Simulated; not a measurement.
# Charge state −2 of O_i (4-fold void) in SnO2 (P4_2/mnm)

Wanted: the geometry of O_i (4-fold void) at charge −2 in SnO2 (P4_2/mnm), and the states that it brings. We take a cell of 72 host atoms with 1 O put in.

Calculated with an electronic-structure code; plane-wave PAW DFT, PBEsol; relaxation and single points of a defect supercell at fixed charge in a uniform background.

## 1. The structure

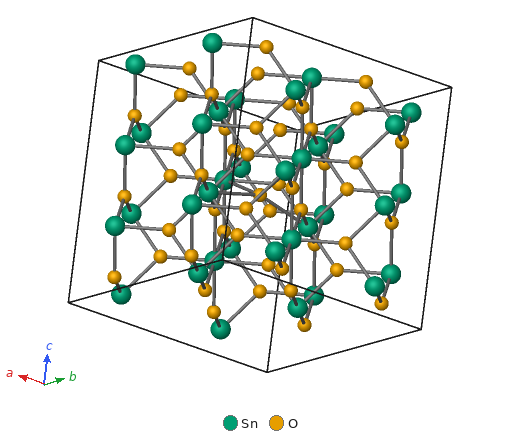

Start, viewed from a free direction; tin teal, oxygen orange. Some periodic images of atoms are drawn too.

The cell holds 73 atoms: 24 Sn and 49 O. Cell: a = 9.537 Å, b = 9.538 Å, c = 9.634 Å, α = 90.0°, β = 90.0°, γ = 90.0°. It derives from SnO2 (space group P4_2/mnm). Nearest the centre at fractional (0.250, 0.000, 0.727): O73 at 0.00 Å, O15 at 1.82 Å, O36 at 1.82 Å, O35 at 2.01 Å, O16 at 2.01 Å, Sn14 at 2.45 Å, Sn50 at 2.45 Å, Sn31 at 2.60 Å. The cell carries charge −2.

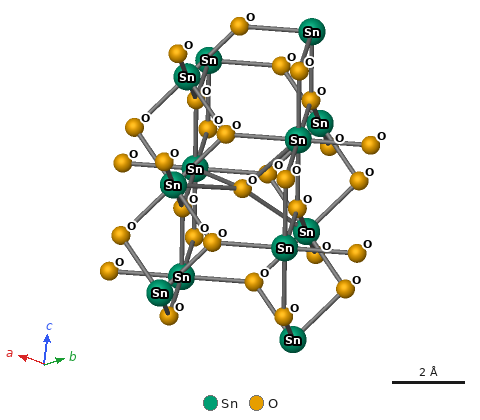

The atoms within 5 Å of the centre.

Structure file:

```xyz
73
Lattice="9.5366 0.0000 0.0000 0.0000 9.5379 0.0000 0.0000 0.0000 9.6341" Properties=species:S:1:pos:R:3 pbc="T T T"
Sn    2.3841    2.3845    1.6057
Sn    0.0000    0.0000    0.0000
O     1.4603    1.4609    0.0000
O     3.8444    0.9235    1.6057
O     0.9239    3.8454    1.6057
O     3.3080    3.3080    0.0000
Sn    2.3841    2.3845    4.8171
Sn    0.0000    0.0000    3.2114
O     1.4603    1.4609    3.2114
O     3.8444    0.9235    4.8171
O     0.9239    3.8454    4.8171
O     3.3080    3.3080    3.2114
Sn    2.3841    2.3845    8.0284
Sn    0.0000    0.0000    6.4228
O     1.4603    1.4609    6.4228
O     3.8444    0.9235    8.0284
O     0.9239    3.8454    8.0284
O     3.3080    3.3080    6.4228
Sn    2.3841    7.1534    1.6057
Sn    0.0000    4.7689    0.0000
O     1.4603    6.2299    0.0000
O     3.8444    5.6925    1.6057
O     0.9239    8.6143    1.6057
O     3.3080    8.0770    0.0000
Sn    2.3841    7.1534    4.8171
Sn    0.0000    4.7689    3.2114
O     1.4603    6.2299    3.2114
O     3.8444    5.6925    4.8171
O     0.9239    8.6143    4.8171
O     3.3080    8.0770    3.2114
Sn    2.3841    7.1534    8.0284
Sn    0.0000    4.7689    6.4228
O     1.4603    6.2299    6.4228
O     3.8444    5.6925    8.0284
O     0.9239    8.6143    8.0284
O     3.3080    8.0770    6.4228
Sn    7.1524    2.3845    1.6057
Sn    4.7683    0.0000    0.0000
O     6.2286    1.4609    0.0000
O     8.6127    0.9235    1.6057
O     5.6921    3.8454    1.6057
O     8.0763    3.3080    0.0000
Sn    7.1524    2.3845    4.8171
Sn    4.7683    0.0000    3.2114
O     6.2286    1.4609    3.2114
O     8.6127    0.9235    4.8171
O     5.6921    3.8454    4.8171
O     8.0763    3.3080    3.2114
Sn    7.1524    2.3845    8.0284
Sn    4.7683    0.0000    6.4228
O     6.2286    1.4609    6.4228
O     8.6127    0.9235    8.0284
O     5.6921    3.8454    8.0284
O     8.0763    3.3080    6.4228
Sn    7.1524    7.1534    1.6057
Sn    4.7683    4.7689    0.0000
O     6.2286    6.2299    0.0000
O     8.6127    5.6925    1.6057
O     5.6921    8.6143    1.6057
O     8.0763    8.0770    0.0000
Sn    7.1524    7.1534    4.8171
Sn    4.7683    4.7689    3.2114
O     6.2286    6.2299    3.2114
O     8.6127    5.6925    4.8171
O     5.6921    8.6143    4.8171
O     8.0763    8.0770    3.2114
Sn    7.1524    7.1534    8.0284
Sn    4.7683    4.7689    6.4228
O     6.2286    6.2299    6.4228
O     8.6127    5.6925    8.0284
O     5.6921    8.6143    8.0284
O     8.0763    8.0770    6.4228
O     2.3841    0.0000    7.0045
```

Screening for the image-charge correction: ε∞ = (4.60, 4.60, 4.91), ε0 = (13.48, 13.48, 10.41), from a response run on this crystal (DFPT, PBEsol) at that run's own cell.

The cell's shortest repeat is 9.5 Å.

The run is spin-polarised, with the moment locked to 2 μB.

## 2. Relaxation, PBEsol

Each atom starts 0.05 Å or so off its site in a random direction: a symmetric start keeps its symmetry, and would miss off-centre moves and Jahn–Teller distortions. Forces are taken at one point at (¼, ¼, ¼). The cell holds 2 electrons more than the neutral one, with a uniform background that keeps it neutral on the whole. The moment is locked at 2 μB to get this spin state; other moments, where tried, are runs of their own.

File qm2_M2.relax/input.yaml:

```yaml
crystal:
  lattice:
    - [4.76829321, 0.0, 0.0]
    - [0.0, 4.76893569, 0.0]
    - [0.0, 0.0, 3.21137958]
  atoms:
    - { symbol: Sn, position: [0.5, 0.5, 0.5] }
    - { symbol: Sn, position: [0.0, 0.0, 0.0] }
    - { symbol: O, position: [0.3062512, 0.30634092, 0.0] }
    - { symbol: O, position: [0.8062512, 0.19365908, 0.5] }
    - { symbol: O, position: [0.1937488, 0.80634092, 0.5] }
    - { symbol: O, position: [0.6937488, 0.69365908, 0.0] }
  supercell: [2, 2, 3]
  defects: [{ interstitial: { symbol: O, position: [0.25, 0.0, 0.727055] } }]
total_charge: -2
basis:
  ecutwfc: 420
  xc_grid: 2
hamiltonian:
  xc: pbesol
  pseudopotentials: { kind: paw, paw: { folder: soft_1 }, xc_functional: pbe }
kpoints:
  mp_grid: { grid: [1, 1, 1], shift: [0.25, 0.25, 0.25] }
magnetization:
  spin_polarized: true
  initial_magnetization: 2
  spin_locking: { lock_magnetization: hard }
scf:
  occupations: { method: fixed }
  max_iter: 60
output:
  forces: true
  charged_corrections: { epsilon: [4.6, 4.6, 4.91], static_epsilon: [13.48, 13.48, 10.41] }
relax:
  f_tol: 0.02
  max_steps: 80
  random_displacement: { amplitude: 0.05, seed: 638 }
checkpoint:
  write: "../qm2_M2.relax.run"
  compress: false
  write_wavefunctions: true
  write_every: 100000
```

Started as:

```console
dft run input.yaml --threads 4 --pin off --max-ram 15073MiB --backend cpu --events-out ev --progress --plain --runs-dir out
```

Numbers of over 12 decimals in the logs are rounded to 6 here.

Log:

```text
[... repeated set-up lines and file paths are left out, and long positions are rounded to six places ...]
Engine: dft, aarch64-unknown-linux-gnu
Pseudopotentials: kind: paw
Pseudopotential: Sn, paw, valence charge 14, recommended cutoff 420 eV (normal), soft_1/Sn.paw
Pseudopotential: O, paw, valence charge 6, recommended cutoff 420 eV (normal), soft_1/O.paw
Functional definition: PBEsol
  exchange = pbesol_x
  correlation = pbesol_c
Crystal: 73 atoms, lattice volume = 876.309 Å³
Basis set: ecut = 420 eV, 17113 PW (Γ), exchange–correlation on 128×128×144 points (8 copies of the dense FFT grid, shifted against one another)
Bands: 390, of which v1, the nominal top of the filled ones, is band 316 counted from 1 (315 counted from 0)
Symmetry: 1 space group operations
k-points: 1
Non-local potential: Sn, projectors of the file, l = 0: 2, l = 1: 2, l = 2: 2, l = 3: 1
Non-local potential: O, projectors of the file, l = 0: 2, l = 1: 2, l = 2: 1
PAW form: soft (Blöchl's): semilocal exchange-correlation on the pseudo side does not see the compensation charge
PAW frozen core: Sn, regenerated for the run's functional, and the local potential with it (the file was generated under x = pbe(κ = 0.804, μ = 0.219515), c = pbe(β = 0.066725))
PAW frozen core: O, regenerated for the run's functional, and the local potential with it (the file was generated under x = pbe(κ = 0.804, μ = 0.219515), c = pbe(β = 0.066725))
PAW one-centre angular grid: Sn, 590 points (default); XC on 64 Gauss nodes
PAW one-centre angular grid: O, 110 points (default); XC on 64 Gauss nodes
Initial density: superposition of atomic densities (chi_scale 0.1, normalization cell, long waves kept (reshape's long-wave potential 0.24 eV rms))
Starting moments: Σ|m| = 2 μB on 73 of 73 sites
Initial wavefunctions: pseudopotential atomic-orbital guess
Functional: x = pbesol(κ = 0.804, μ = 0.123457), c = pbesol(β = 0.046)
SCF iter   1: F=—  HF=-170253.656109 eV  |F-HF|=—  |Δ(HF+E_count)|=         —  Δρ=4.38e-2 (↑3.82e-2 ↓4.38e-2)  dr2=7.98e1  dr2_m=2.54e-1  M=2.000 μB ∫|m|=2.016 μB  β_m=0.30  ethr=3.10e-3  ⟨swp⟩=4.0  Hψ=2520  notcnv=0  defer=140
preconditioner: auto → Resta (q_TF=auto, 2.584 Å⁻¹)  ε∞=3.5  [insulator: Δε(μ)=0.089 eV  Ē_g=19.768 eV  n_scr=250 (ndim 8)  ℏωp=31.5 eV  f_vac=0.000  ε∞_Penn≈3.5]
spin=Collinear: Resta preconditioning applied to the charge; magnetization (m = ρ↑ − ρ↓) channel mixes plain (no charge-response kernel on spin).
SCF iter   2: F=—  HF=-170250.810116 eV  |F-HF|=—  |Δ(HF+E_count)|=    2.85e0  Δρ=3.46e-2 (↑3.46e-2 ↓2.96e-2)  dr2=3.01e1  dr2_m=5.49e-1  M=2.000 μB ∫|m|=2.021 μB  β_m=0.29  ethr=3.10e-3  ⟨swp⟩=3.5  Hψ=1491  notcnv=0  defer=142
SCF iter   3: F=—  HF=-170246.767332 eV  |F-HF|=—  |Δ(HF+E_count)|=    4.04e0  Δρ=2.16e-2 (↑2.16e-2 ↓1.88e-2)  dr2=8.52e0  dr2_m=4.60e-1  M=2.000 μB ∫|m|=2.024 μB  β_m=0.41  ethr=3.10e-3  ⟨swp⟩=2.5  Hψ=1152  notcnv=0  defer=139
SCF iter   4: F=—  HF=-170247.801012 eV  |F-HF|=—  |Δ(HF+E_count)|=    1.03e0  Δρ=2.41e-2 (↑1.92e-2 ↓2.41e-2)  dr2=2.66e1  dr2_m=5.53e-1  M=2.000 μB ∫|m|=2.100 μB  β_m=0.32  ethr=1.35e-3  ⟨swp⟩=3.0  Hψ=1156  notcnv=0  defer=140  recentre
SCF iter   5: F=—  HF=-170246.525796 eV  |F-HF|=—  |Δ(HF+E_count)|=    1.28e0  Δρ=1.52e-2 (↑1.49e-2 ↓1.52e-2)  dr2=3.52e0  dr2_m=6.46e-1  M=2.000 μB ∫|m|=2.056 μB  β_m=0.39  ethr=1.35e-3  ⟨swp⟩=2.5  Hψ=1150  notcnv=0  defer=141
SCF iter   6: F=—  HF=-170246.496917 eV  |F-HF|=—  |Δ(HF+E_count)|=   2.89e-2  Δρ=7.74e-3 (↑7.74e-3 ↓6.27e-3)  dr2=1.91e0  dr2_m=9.42e-2  M=2.000 μB ∫|m|=2.060 μB  β_m=0.39  ethr=5.56e-4  ⟨swp⟩=2.5  Hψ=1362  notcnv=0  defer=144
SCF iter   7: F=—  HF=-170246.372464 eV  |F-HF|=—  |Δ(HF+E_count)|=   1.24e-1  Δρ=4.48e-3 (↑4.48e-3 ↓3.56e-3)  dr2=1.75e-1  dr2_m=5.87e-2  M=2.000 μB ∫|m|=2.095 μB  β_m=0.70  ethr=3.02e-4  ⟨swp⟩=2.5  Hψ=903  notcnv=0  defer=143
SCF iter   8: F=—  HF=-170246.370303 eV  |F-HF|=—  |Δ(HF+E_count)|=   2.16e-3  Δρ=2.31e-3 (↑1.34e-3 ↓2.31e-3)  dr2=6.32e-2  dr2_m=1.20e-2  M=2.000 μB ∫|m|=2.096 μB  β_m=0.62  ethr=2.77e-5  ⟨swp⟩=3.0  Hψ=1263  notcnv=0  defer=144
SCF iter   9: F=—  HF=-170246.364036 eV  |F-HF|=—  |Δ(HF+E_count)|=   6.27e-3  Δρ=8.61e-4 (↑8.01e-4 ↓8.61e-4)  dr2=5.86e-3  dr2_m=3.48e-3  M=2.000 μB ∫|m|=2.099 μB  β_m=0.65  ethr=9.99e-6  ⟨swp⟩=2.5  Hψ=1110  notcnv=0  defer=144
SCF iter  10: F=—  HF=-170246.365184 eV  |F-HF|=—  |Δ(HF+E_count)|=   1.15e-3  Δρ=7.04e-4 (↑5.64e-4 ↓7.04e-4)  dr2=2.38e-3  dr2_m=2.34e-3  M=2.000 μB ∫|m|=2.099 μB  β_m=0.73  ethr=9.28e-7  ⟨swp⟩=3.0  Hψ=1159  notcnv=0  defer=144
SCF iter  11: F=—  HF=-170246.366229 eV  |F-HF|=—  |Δ(HF+E_count)|=   1.04e-3  Δρ=1.83e-4 (↑1.83e-4 ↓1.66e-4)  dr2=8.49e-4  dr2_m=8.43e-5  M=2.000 μB ∫|m|=2.102 μB  β_m=0.66  ethr=3.76e-7  ⟨swp⟩=2.5  Hψ=1228  notcnv=0  defer=144
SCF iter  12: F=—  HF=-170246.366133 eV  |F-HF|=—  |Δ(HF+E_count)|=   9.63e-5  Δρ=7.43e-5 (↑4.86e-5 ↓7.43e-5)  dr2=1.19e-4  dr2_m=6.58e-6  M=2.000 μB ∫|m|=2.103 μB  β_m=0.73  ethr=1.34e-7  ⟨swp⟩=2.0  Hψ=1154  notcnv=0  defer=144
SCF iter  13: F=—  HF=-170246.366140 eV  |F-HF|=—  |Δ(HF+E_count)|=   7.98e-6  Δρ=5.08e-5 (↑2.20e-5 ↓5.08e-5)  dr2=3.24e-5  dr2_m=3.67e-6  M=2.000 μB ∫|m|=2.103 μB  β_m=0.68  ethr=1.88e-8  ⟨swp⟩=2.0  Hψ=985  notcnv=0  defer=144
SCF iter  14: F=—  HF=-170246.366139 eV  |F-HF|=—  |Δ(HF+E_count)|=   1.96e-6  Δρ=2.26e-5 (↑1.16e-5 ↓2.26e-5)  dr2=2.48e-6  dr2_m=1.40e-6  M=2.000 μB ∫|m|=2.103 μB  β_m=0.84  ethr=1.58e-9  ⟨swp⟩=4.0  Hψ=2329  notcnv=0
SCF iter  15: F=-170246.366138 eV  HF=-170246.366139 eV  |F-HF|=1.09e-6  |Δ(HF+E_count)|=   8.26e-7  Δρ=1.31e-5 (↑6.82e-6 ↓1.31e-5)  dr2=1.61e-6  dr2_m=3.37e-7  M=2.000 μB ∫|m|=2.103 μB  ethr=3.92e-10  ⟨swp⟩=3.5  Hψ=1765  notcnv=0
SCF 1 converged in 15 iterations: F = -170246.366138 eV  dr2 = 1.61e-6
  greatest PAW one-centre occupation: 0.997 electrons in one spin orbital (limit 2), on the Sn atom at site 13 (counted from 0), in its partial waves of l = 2
relax step   1: F+E_penalty+E_count = -170246.36613825 eV  Δ(F+E_penalty+E_count) = +0.000e0 eV  max|allowed force component| = 3.845e0 eV/Å  Δτ_max = 0.0000 Å  (15 SCF iters, dr2 threshold 1.00e-5 eV, accepted)
[... the SCF cycles and remarks between the steps are left out from here to the last step ...]
relax step   2: F+E_penalty+E_count = -170249.87800027 eV  Δ(F+E_penalty+E_count) = -3.512e0 eV  max|allowed force component| = 1.624e0 eV/Å  Δτ_max = 0.1942 Å  (8 SCF iters, dr2 threshold 1.00e-4 eV, accepted)
relax step   3: F+E_penalty+E_count = -170251.28081311 eV  Δ(F+E_penalty+E_count) = -1.403e0 eV  max|allowed force component| = 1.368e0 eV/Å  Δτ_max = 0.1950 Å  (9 SCF iters, dr2 threshold 1.00e-4 eV, accepted)
relax step   4: F+E_penalty+E_count = -170251.69144091 eV  Δ(F+E_penalty+E_count) = -4.106e-1 eV  max|allowed force component| = 7.824e-1 eV/Å  Δτ_max = 0.1955 Å  (8 SCF iters, dr2 threshold 1.00e-4 eV, accepted)
relax step   5: F+E_penalty+E_count = -170251.95621390 eV  Δ(F+E_penalty+E_count) = -2.648e-1 eV  max|allowed force component| = 6.523e-1 eV/Å  Δτ_max = 0.2000 Å  (7 SCF iters, dr2 threshold 1.00e-4 eV, accepted)
relax step   6: F+E_penalty+E_count = -170252.03440247 eV  Δ(F+E_penalty+E_count) = -7.819e-2 eV  max|allowed force component| = 3.646e-1 eV/Å  Δτ_max = 0.0862 Å  (6 SCF iters, dr2 threshold 1.00e-4 eV, accepted)
relax step   7: F+E_penalty+E_count = -170252.19030301 eV  Δ(F+E_penalty+E_count) = -1.559e-1 eV  max|allowed force component| = 4.082e-1 eV/Å  Δτ_max = 0.2000 Å  (8 SCF iters, dr2 threshold 4.15e-5 eV, accepted)
relax step   8: F+E_penalty+E_count = -170252.16155142 eV  Δ(F+E_penalty+E_count) = +2.875e-2 eV  max|allowed force component| = 1.642e0 eV/Å  Δτ_max = 0.1951 Å  (7 SCF iters, dr2 threshold 5.21e-5 eV, rejected (line search))
relax step   9: F+E_penalty+E_count = -170252.26658235 eV  Δ(F+E_penalty+E_count) = -7.628e-2 eV  max|allowed force component| = 2.546e-1 eV/Å  Δτ_max = 0.0976 Å  (10 SCF iters, accepted)
relax step  10: F+E_penalty+E_count = -170252.30840209 eV  Δ(F+E_penalty+E_count) = -4.182e-2 eV  max|allowed force component| = 9.172e-2 eV/Å  Δτ_max = 0.1000 Å  (6 SCF iters, dr2 threshold 2.52e-5 eV, accepted)
relax step  11: F+E_penalty+E_count = -170252.32067849 eV  Δ(F+E_penalty+E_count) = -1.228e-2 eV  max|allowed force component| = 7.666e-2 eV/Å  Δτ_max = 0.1124 Å  (9 SCF iters, dr2 threshold 1.09e-6 eV, accepted)
relax step  12: F+E_penalty+E_count = -170252.31294424 eV  Δ(F+E_penalty+E_count) = +7.734e-3 eV  max|allowed force component| = 1.637e-1 eV/Å  Δτ_max = 0.0928 Å  (8 SCF iters, dr2 threshold 7.63e-7 eV, rejected (line search))
relax step  13: F+E_penalty+E_count = -170252.32257264 eV  Δ(F+E_penalty+E_count) = -1.894e-3 eV  max|allowed force component| = 9.764e-2 eV/Å  Δτ_max = 0.0452 Å  (9 SCF iters, accepted)
relax step  14: F+E_penalty+E_count = -170252.32418576 eV  Δ(F+E_penalty+E_count) = -1.613e-3 eV  max|allowed force component| = 1.417e-2 eV/Å  Δτ_max = 0.0194 Å  (6 SCF iters, dr2 threshold 6.66e-6 eV, accepted)
iter 1 solved again at ethr=8.76e-11 eV; its pass at ethr=3.10e-3 eV (dr2=5.54e-7 eV) is discarded
SCF iter   1: F=—  HF=-170252.324186 eV  |F-HF|=—  |Δ(HF+E_count)|=         —  Δρ=4.52e-6 (↑4.52e-6 ↓4.46e-6)  dr2=5.55e-7  dr2_m=2.92e-8  M=2.000 μB ∫|m|=2.103 μB  β_m=0.30  ethr=8.76e-11  ⟨swp⟩=1.0  Hψ=1952  notcnv=0  defer=139
SCF iter   2: F=—  HF=-170252.324186 eV  |F-HF|=—  |Δ(HF+E_count)|=  6.98e-10  Δρ=3.07e-6 (↑2.98e-6 ↓3.07e-6)  dr2=2.51e-7  dr2_m=1.88e-8  M=2.000 μB ∫|m|=2.103 μB  β_m=0.56  ethr=8.76e-11  ⟨swp⟩=2.0  Hψ=652  notcnv=0  defer=139
SCF iter   3: F=-170252.324186 eV  HF=-170252.324186 eV  |F-HF|=4.07e-10  |Δ(HF+E_count)|=   6.20e-8  Δρ=1.29e-6 (↑1.29e-6 ↓1.17e-6)  dr2=5.03e-8  dr2_m=1.80e-9  M=2.000 μB ∫|m|=2.103 μB  ethr=1.58e-11  ⟨swp⟩=2.0  Hψ=2132  notcnv=0
SCF 15 converged in 3 iterations: F = -170252.324186 eV  dr2 = 5.03e-8
relax step  15: F+E_penalty+E_count = -170252.32418592 eV  Δ(F+E_penalty+E_count) = -1.651e-7 eV  max|allowed force component| = 1.415e-2 eV/Å  Δτ_max = 0.0000 Å  (3 SCF iters, accepted)
NSCF: frozen V_eff on 1 k-points
the band table was solved once a step of the walk had ended and its energy, with any forces and stress, was formed, with the checks that follow a solve (3357 applications of the Hamiltonian). They found nothing against the state; [...]
SCF converged after 3 iterations
Magnetization: 2.0000 μB (317.0000 up, 315.0000 down)
Absolute magnetization: 2.0906 μB (∫|ρ↑−ρ↓|, with the PAW one-centre terms)
Spin contamination: 0.0053 ħ² per cell (⟨S²⟩ above its minimum at these occupations)
Per-site moments (μB) at R_I (Å): [(0.00759437, 0.847033), (0.00543753, 0.833324), (0.010546, 0.854877), [... 70 left out ...]
Free energy (F): -170252.324186 eV
Harris-Foulkes:  -170252.324186 eV  (|F-HF|=4.07e-10)
Internal energy: -170252.324186 eV  (E = F + TS)
E sigma→0 (E₀):  -170252.324186 eV
Fermi energy:    11.296474 (↑ 11.296474, ↓ 9.352845) eV
--- Per-component energies (eV) ---
  E_band       = -1496.563586
  E_kinetic    = 12388.902579
  E_local      = -38261.053219  (includes V_loc(G=0)·N_el)
  E_nonlocal   = 6132.053027
  E_hartree    = 17332.070720
  E_xc         = -6458.116689
  E_vxc        = -6386.502448  (∫ρ·V_xc dr)
  E_paw        = -110906.051604  (= ΣΔE_a)
  E_vpaw       = -10034.154163  (= ΣTr[D̂ρ^β])
  E_aug_tail   = 0.047199  (compensation charges beyond the density's cutoff)
  E_ewald      = -50488.741455
  E_core_change = 8.565257  (= ΣΔE_core)
  E_smearing   = -0.000000  (= −TS)
  E_closure    = 0.000000  (closes the sum)
  E_deformation_potential = -35.264082  (in the stress; not in F)
  Σ components = -170252.324186   (vs F -170252.324186, Δ=0.00e0)
--- Forces (eV/Å), atoms counted from 1 ---
  atom   1  Sn     0.00145022    -0.00012234     0.00483836
  atom   2  Sn     0.00003022     0.00063371     0.00850637
  [... 10 atoms left out ...]
  atom  13  Sn     0.00635882     0.00264784     0.00214993
  atom  14  Sn    -0.01188485     0.00157078    -0.00886073
  atom  15  O     -0.00081850    -0.00630843     0.00219129
  atom  16  O     -0.00461578    -0.00584855    -0.00736127
  [... 12 atoms left out ...]
  atom  29  O     -0.00111594    -0.00123805     0.00307465
  [... 1 atom left out ...]
  atom  31  Sn    -0.00459892    -0.01126230     0.00056897
  [... 3 atoms left out ...]
  atom  35  O      0.01415355    -0.00354709    -0.01001053
  atom  36  O      0.00506439    -0.00248304    -0.00080922
  [... 13 atoms left out ...]
  atom  50  Sn     0.00694347     0.00127906    -0.00259812
  [... 22 atoms left out ...]
  atom  73  O     -0.00504898     0.00433199     0.00371453
  max |Σ_I F_I| component: 3.49e-5 eV/Å
--- Charged-cell corrections in eV (Makov–Payne, q = -2.000 e, ε = [13.480, 13.480, 10.410]) ---
  F (periodic)     = -170252.324186  (uncorrected; the corrections below are reported, never added to it)
  E_corr1          = +0.685827  (monopole, q²α_M/2ε̄L, of the cell on which ε is isotropic)
  F Makov-Payne    = -170251.638359  (F + E_corr1; no measured alignment; for a localised charge, not one spread in a band: unchecked)
  no potential alignment in this run, which stands beside a crystal: run the host's input off dft write-host-input, and read the two finished runs by dft place-levels (neither reads a slab, a wire or a sheet, whose cell leaves a vacuum)
--- Band table (eV) ---
  k-point 0 ↑: bands = ["-11.7190", "-11.6931", "-11.6667", "-11.6286", [... 382 left out ...] "20.0014", "20.0614", "20.1308", "20.2173"]
  k-point 0 ↓: bands = ["-11.7101", "-11.6847", "-11.6582", "-11.6185", [... 382 left out ...] "20.0288", "20.0905", "20.1629", "20.2481"]
--- Relaxed structure (15 steps of the walk, 13 accepted, 0 SCFs on fresh bases) ---
  F+E_penalty+E_count = -170252.32418592 eV   max|allowed force component| = 1.415e-2 eV/Å
  atoms:
    - { symbol: Sn, position: [0.245619, 0.248894, 0.167246] }
    - { symbol: Sn, position: [-0.008428, 0.003834, 0.003703] }
    [... 10 atoms left out ...]
    - { symbol: Sn, position: [0.251262, 0.253016, 0.834867] }
    - { symbol: Sn, position: [0.004248, -0.001239, 0.671446] }
    - { symbol: O, position: [0.145418, 0.163045, 0.669163] }
    - { symbol: O, position: [0.420085, 0.119627, 0.840267] }
    [... 12 atoms left out ...]
    - { symbol: O, position: [0.095942, 0.901591, 0.500668] }
    [... 1 atom left out ...]
    - { symbol: Sn, position: [0.246740, 0.757208, 0.835345] }
    [... 3 atoms left out ...]
    - { symbol: O, position: [0.069315, 0.888935, 0.845247] }
    - { symbol: O, position: [0.419351, 0.787578, 0.624439] }
    [... 13 atoms left out ...]
    - { symbol: Sn, position: [0.490838, -0.004158, 0.668203] }
    [... 22 atoms left out ...]
    - { symbol: O, position: [0.282533, -0.072413, 0.714274] }
```

It took 8.6 min on 4 threads of Arm Neoverse V2, shared host; peak memory 3.7 GiB; 34 min of CPU time.

[end of part 1 of 2]

[Logs are printed without paths, hosts, clocks, repeated set-up lines and the standing remarks that a program may print on its own settings, such as how far it seeks lower states.]

[Hosts, paths, dates, database ids (printed as entryN), source tags and the programs' standing remarks are cut or masked in the printed files.]

[A defect's name tells the site on which it was built; relaxed atoms can leave that site.]

[For some hosts the program warned that the k-mesh of the response run may be too coarse for force constants and the static dielectric constant; such warnings are not shown here.]
